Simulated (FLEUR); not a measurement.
# Energy of V along an even scaling of the cell

System: V (1 atom in the cell).
Method: Kohn-Sham DFT of a periodic cell, LDA, all-electron, spin-polarised (FLEUR MaX-R8.1 (later development tree)).

The 5 runs differ only in the geometry, by an even scaling of the cell at fixed fractional positions. The structure derives from an entry of the Crystallography Open Database.

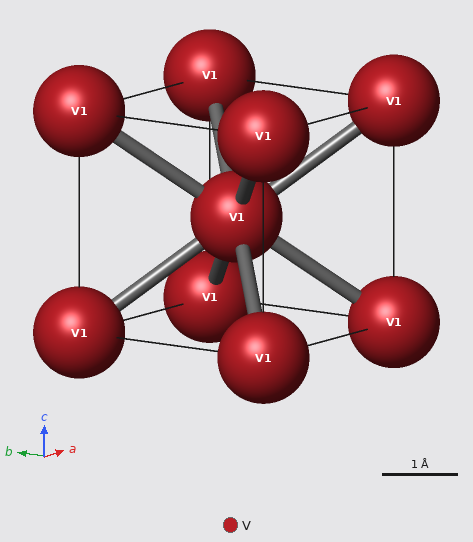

Figure 1. The structure of run 3 (ball-and-stick view of the cell 2 times as large as that of the calculation, set on its symmetry axes, seen at an oblique angle; atoms are numbered from 1 in the order of the input). An atom can appear more than once, as a periodic image.

### Input of run 3
```
<?xml version="1.0" encoding="UTF-8" standalone="no"?>
<fleurInput fleurInputVersion="0.39">
   <comment>
      V                                                                                                   
   </comment>
   <calculationSetup>
      <cutoffs Kmax="4.36" Gmax="13.5" GmaxXC="13.5" numbands="0"/>
      <scfLoop itmax="60" minDistance="0.00001" maxIterBroyd="15" imix="Anderson" alpha="0.05" precondParam="0.0" spinf="2.0" sdNocoIR="T"/>
      <coreElectrons ctail="T" frcor="F" kcrel="0" coretail_lmax="0"/>
      <xcFunctional name="vwn" relativisticCorrections="F"/>
      <magnetism jspins="2"/>
      <soc l_soc="F" theta="0.0" phi="0.0" spav="F"/>
      <expertModes spex="0" secvar="F"/>
      <geometryOptimization l_f="F" forcealpha="1.0" forcemix="BFGS" epsdisp="0.00001" epsforce="0.00001"/>
      <ldaU l_linMix="F" mixParam="0.05" spinf="1.0"/>
   </calculationSetup>
   <cell>
      <bzIntegration valenceElectrons="13.0" mode="hist" fermiSmearingEnergy="0.00183747">
         <kPointListSelection listName="default-1"/>
         <!-- k-points included here -->
         <xi:include xmlns:xi="http://www.w3.org/2001/XInclude" href="kpts.xml"> </xi:include>
      </bzIntegration>
      <!-- symmetry operations included here -->
      <xi:include xmlns:xi="http://www.w3.org/2001/XInclude" href="sym.xml"> </xi:include>
      <bulkLattice scale="1.0000000000">
         <bravaisMatrix>
            <row-1>   -2.8617067567880099     2.8617067567880099     2.8617067567880099</row-1>
            <row-2>    2.8617067567880099    -2.8617067567880099     2.8617067567880099</row-2>
            <row-3>    2.8617067567880099     2.8617067567880099    -2.8617067567880099</row-3>
         </bravaisMatrix>
      </bulkLattice>
   </cell>
   <atomSpecies>
      <species name="Vanadium (2.000" element="V" atomicNumber="23">
         <mtSphere radius="2.25" gridPoints="761" logIncrement="0.016"/>
         <atomicCutoffs lmax="9" lnonsphr="9"/>
         <electronConfig flipSpins="F">
            <coreConfig>(1s1/2) (2s1/2) (2p1/2) (2p3/2)</coreConfig>
            <valenceConfig>(3s1/2) (3p1/2) (3p3/2) (4s1/2) (3d3/2) (3d5/2)</valenceConfig>
            <stateOccupation state="(3d3/2)" spinUp="0.7" spinDown="0.5"/>
            <stateOccupation state="(3d5/2)" spinUp="1.8" spinDown="0.0"/>
         </electronConfig>
         <energyParameters s="4" p="4" d="3" f="4"/>
         <lo type="SCLO" l="0" n="3" eDeriv="0"/>
         <lo type="SCLO" l="1" n="3" eDeriv="0"/>
         <lo type="SCLO" l="1" n="3" eDeriv="1"/>
         <lo type="SCLO" l="2" n="3" eDeriv="2"/>
         <lo type="SCLO" l="3" n="4" eDeriv="2"/>
      </species>
   </atomSpecies>
   <atomGroups>
      <atomGroup species="Vanadium (2.000">
         <relPos label="                   1">.0000000000 .0000000000 .0000000000</relPos>
         <force calculate="T" relaxXYZ="TTT"/>
      </atomGroup>
   </atomGroups>
   <output dos="F" band="F" slice="F">
      <checks vchk="F" cdinf="F"/>
      <bandDOS minEnergy="-.5*Htr" maxEnergy="0.5*Htr" sigma="0.015" storeEVData="T"/>
      <vacuumDOS vacdos="F" integ="F" star="F" nstars="0" locx1="0.0" locy1="0.0" locx2="0.0" locy2="0.0" nstm="0" tworkf="0.0"/>
      <unfoldingBand unfoldBand="F" supercellX="1" supercellY="1" supercellZ="1"/>
      <plotting iplot="0" polar="F">
         <plot TwoD="T" vec1="  1.0  0.0  0.0" vec2="  0.0  1.0  0.0" vec3="  0.0  0.0  1.0" zero="  0.0  0.0  0.0" file="plot"/>
      </plotting>
      <chargeDensitySlicing numkpt="0" minEigenval="0.0" maxEigenval="0.0" nnne="0" pallst="F"/>
      <specialOutput eonly="F"/>
      <moessbauerParams electricFieldGradient="T" isomerShift="T" coreHyperfine="T" valenceHyperfine="T"/>
      <magneticCircularDichroism mcd="F" energyLo="-10.0" energyUp="0.0"/>
   </output>
  <!-- We include the file relax.xml here to enable relaxations (see documentation) -->
  <xi:include xmlns:xi="http://www.w3.org/2001/XInclude" href="relax.xml"> <xi:fallback/> </xi:include>
</fleurInput>
```

Command:
```bash
inpgen -f crystal.txt -profile fastHighL; fleur_MPI
```

Lattice vectors (Å) and fractional positions of run 3:
```
  -1.514350    1.514350    1.514350
   1.514350   -1.514350    1.514350
   1.514350    1.514350   -1.514350
V   0.000000  0.000000  0.000000
```

Run 4 has the same physical settings and fractional positions; its lattice vectors (Å) are:
```
  -1.534278    1.534278    1.534278
   1.534278   -1.534278    1.534278
   1.534278    1.534278   -1.534278
```

### Results, with one run withheld

```tsv
run	volume per atom (Å³)	free energy per atom, from the lowest run given (meV)
1	13.058	0.00
2	13.336	17.67
3	13.891	69.79
4	14.447	?
5	14.725	182.11
```

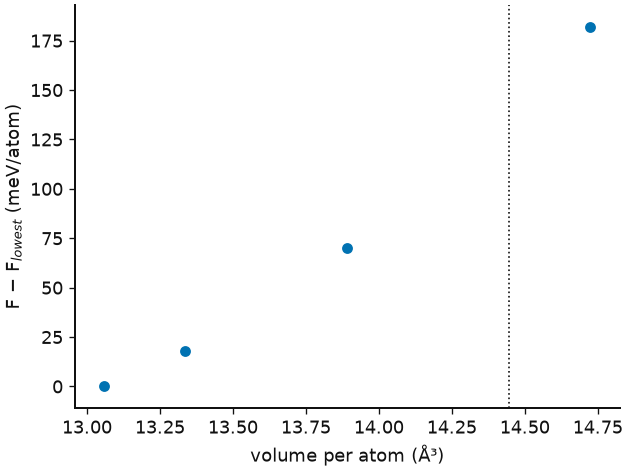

Figure 2. Free energy per atom of the runs given; the dotted line marks run 4.

Fit the runs given and predict run 4.

A quadratic polynomial in V^(−2/3) (the Birch–Murnaghan form), fitted to the 4 runs given, misses them by under 0.01 meV per atom. With x = V^(−2/3) − 0.17442 Å⁻², it reads F = 52.349 − 12021 x + 5.3616e+05 x² (meV per atom). At run 4 it gives 140.77 meV per atom, and the run itself gives 140.70. The fit has no minimum inside this range.

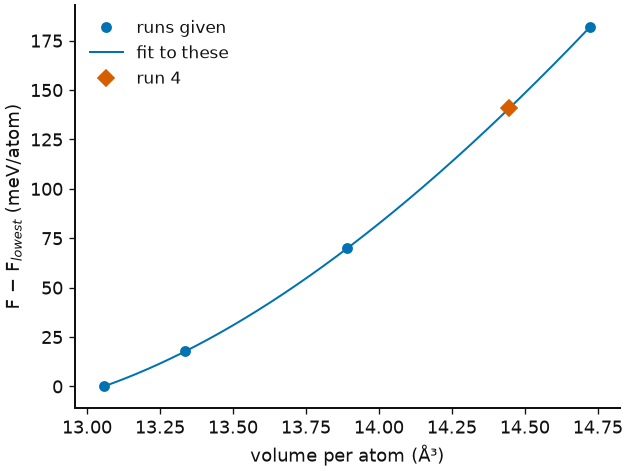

Figure 3. The fit and the withheld run.

### Output (run 4)
```
Welcome to FLEUR        (www.flapw.de)
      MaX-Release 8.1          (www.max-centre.eu)

 ========== k-point set info ==========
 Selected k-point list: default-1
 k-point list type: mesh
 12 x 12 x 12
 Number of k points: 72

 ------------Calculation Setup---------------------------
 Number of MPI-tasks      :            1
 Number of PE/node        :            1
 Number of OMP-threads    :            1
 Most efficient MPI parallelization for:
           1           2           3           4           6           8           9          12          18          24          36          72
 Additional eigenvalue parallelization possible
 Number of basis functions:          183
 Approximate size of matrices (H+S) per k-point:         0.000 GB
 --------------------------------------------------------

 Iteration:     1   Distance:      27.74276809 me/bohr^3

 Iteration:     2   Distance:      26.43748355 me/bohr^3

 Iteration:     3   Distance:      13.13149152 me/bohr^3

 Iteration:     4   Distance:      15.07097254 me/bohr^3

 Iteration:     5   Distance:       2.95602274 me/bohr^3

 Iteration:     6   Distance:       3.56744584 me/bohr^3

 Iteration:     7   Distance:       3.03482275 me/bohr^3

 Iteration:     8   Distance:       2.54665107 me/bohr^3

 Iteration:     9   Distance:       2.59726411 me/bohr^3

 Iteration:    10   Distance:       1.78017854 me/bohr^3

 Iteration:    11   Distance:       0.71290218 me/bohr^3

 Iteration:    12   Distance:       0.30339396 me/bohr^3

 Iteration:    13   Distance:       0.27164990 me/bohr^3

 Iteration:    14   Distance:       0.07616858 me/bohr^3

 Iteration:    15   Distance:       0.05135652 me/bohr^3

 Iteration:    16   Distance:       0.05074141 me/bohr^3

 Iteration:    17   Distance:       0.04483021 me/bohr^3

 Iteration:    18   Distance:       0.03121835 me/bohr^3

 Iteration:    19   Distance:       0.01644974 me/bohr^3

 Iteration:    20   Distance:       0.02067503 me/bohr^3

 Iteration:    21   Distance:       0.00636274 me/bohr^3

 Iteration:    22   Distance:       0.00548040 me/bohr^3

 Iteration:    23   Distance:       0.00051035 me/bohr^3

 Iteration:    24   Distance:       0.00105866 me/bohr^3

 Iteration:    25   Distance:       0.00006401 me/bohr^3

 Iteration:    26   Distance:       0.00001854 me/bohr^3

 Iteration:    27   Distance:       0.00000614 me/bohr^3

 ********************************************************************
 Run finished successfully
 Stop message:
   all done
 ********************************************************************
```

Time and hardware: 5 timed runs behind this (LDA equation of state) took 57 to 83 s of wall time each (median 76 s), on one thread of Intel Xeon at 2.5 GHz (Skylake/Cascade Lake). The hosts were shared with other jobs, which can slow a run.
